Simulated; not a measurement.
# GeH3 (doublet): trial inputs and their diagnosis

2 inputs are run for GeH3 (doublet) as typed; the log has to tell whether the result can be used and what must change.

The runs use an electronic-structure code, Gaussian basis; the settings change from run to run.

### Step 1. The system

The geometry is a PBE0/def2-TZVP stationary point (not a proven minimum). No spin-orbit coupling is included. The filled d shell of Ge counts as core when cores are frozen.

4 atoms, charge 0, spin multiplicity 2.

Atoms are counted from 1 here; the program's logs count them from 0.

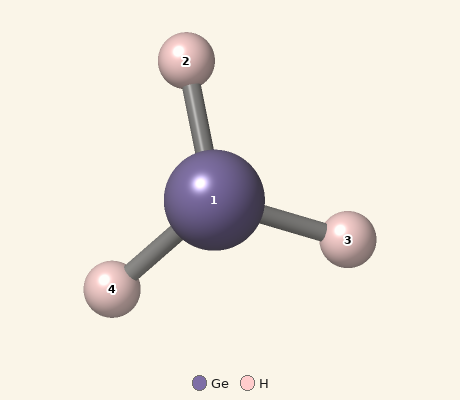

The geometry (germanium purple, hydrogen pink); atoms are numbered from 1 in the order of the file.

### Step 2. Attempt 1

Contents of in.yaml:

```yaml
crystal:
  periodic: [false, false, false]
  atoms:
    - {symbol: Ge, position_ang: [0.000034, -0.000003, -0.018730]}
    - {symbol: H, position_ang: [1.465006, 0.016889, 0.452573]}
    - {symbol: H, position_ang: [-0.748285, 1.261093, 0.448403]}
    - {symbol: H, position_ang: [-0.719150, -1.277779, 0.448837]}
basis:
  gaussian: {orbitals: 6-31G}
magnetization: {spin_polarized: false, initial_magnetization: 1}
correlation: {method: fic_mrcisd_q, electrons: outside_noble_gas, active_space: {window: {electrons: 3, orbitals: 3}, places: [1, 2]}}
scf: {lower_state_search: off}
```

Run with:

```console
$ dft run in.yaml --threads 1 --pin off --events-out ev --progress --plain --max-ram 2393MiB
```

The log of the run:

```text
Error: invalid value for `correlation.active_space`: name one of window, places and ras
```

Wall time 0.03 s (1 thread of Arm Neoverse V2, shared host).

What is wrong: The run was refused. The active space is defined twice. Cure: keep one definition.

### Step 3. Attempt 2

Contents of in.yaml:

```yaml
crystal:
  periodic: [false, false, false]
  atoms:
    - {symbol: Ge, position_ang: [0.000034, -0.000003, -0.018730]}
    - {symbol: H, position_ang: [1.465006, 0.016889, 0.452573]}
    - {symbol: H, position_ang: [-0.748285, 1.261093, 0.448403]}
    - {symbol: H, position_ang: [-0.719150, -1.277779, 0.448837]}
basis:
  gaussian: {orbitals: def2-mTZVP, fitting: {mean_field: def2-universal-jkfit}}
magnetization: {spin_polarized: false, initial_magnetization: 1}
correlation: {method: sc_nevpt2, electrons: outside_noble_gas, active_space: {window: {electrons: 3, orbitals: 3}, states: [{multiplicity: 2, irrep: 12, weights: [1]}]}}
```

Same command.

The log of the run:

```text
Functional definition: HF
  name "HF"
  cite "Fock, Z. Phys. 61, 126 (1930) doi:10.1007/BF01340294"
  parent pbe
  exchange = exact_x
  correlation = 0
the irreps are read with x along [-0.000, 0.000, 1.000], y along [-1.000, -0.011, 0.000] and z along [0.011, -1.000, 0.000] of the geometry given
320 factors; integrals over basis functions are off by at most 6.4e-1 eV
mean field evaluation 1: about -56519.0957 eV, gradient 9.0e0 eV
mean field evaluation 2: about -56519.5723 eV, gradient 3.6e0 eV
mean field evaluation 4: about -56519.6255 eV, gradient 1.9e-1 eV
mean field evaluation 8: about -56519.6263 eV, gradient 1.2e-6 eV
mean field -56519.62628216 eV, -2077.0579554906 hartree, gradient 1.2e-6 eV, S^2 0.750000; 0 other end points of the search recorded, 0 dependent functions left out
reference -56519.62628216 eV, -2077.0579554906 hartree; 18, 17 occupied and 27, 28 virtual orbitals, 320 factors
Error: the irrep 12 is not accepted for these orbitals, which take A', A'', or 1 to 2
```

Wall time 0.18 s (1 thread of Arm Neoverse V2, shared host).

Diagnosis: The run stopped with an error. The symmetry label isn't in the molecule's group. Fix: name an irrep that the log lists.

### Step 4. Summary

| attempt | level | ended | cause | time |
| --- | --- | --- | --- | --- |
| 1 | MRCISD+Q(3,3)/6-31G | refused | the active space is defined twice | 0.03 s |
| 2 | NEVPT2(3,3)/def2-mTZVP | stopped by an error | the symmetry label isn't in the molecule's group | 0.18 s |

1 refused, 1 stopped by an error.
